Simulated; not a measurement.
# Relaxation around Mg on the Si site in SiO₂

Mg on the Si site in SiO₂, a crystal with space group P3₁21: charge state −1, in a supercell of 72 atoms whose total spin moment was set to 1 μB. The atoms were relaxed with r²SCAN.

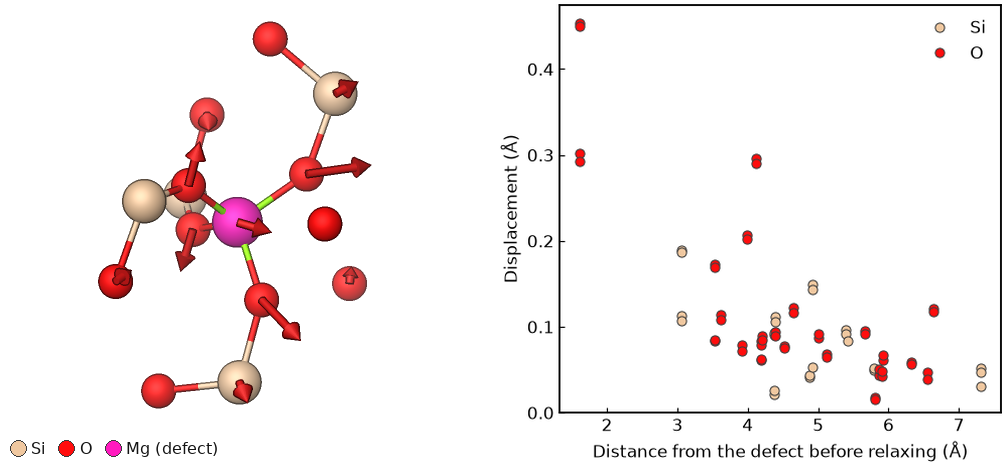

Left: the surroundings of the defect before relaxing, with arrows 3 times as long as the displacements. Right: how far each other atom moves.

The nearest neighbours of the Mg atom are four O. Their distance from it grows from 1.61 to 1.89 Å on average. Mg itself leaves the site's centre by 0.23 Å. The largest displacement of another atom is 0.45 Å; beyond 4.9 Å, half the shortest distance between a defect and its periodic image, no atom moves by more than 0.15 Å.

Run time: 4.2 min on 8 threads of Intel Xeon Platinum 8223CL at 3.00GHz (Skylake/Cascade Lake), shared host (relaxation of atoms, r2SCAN, spin-polarised, MgSi23O48, 72 atoms, charge -1, k-mesh 1×1×1, cutoff 500 eV).
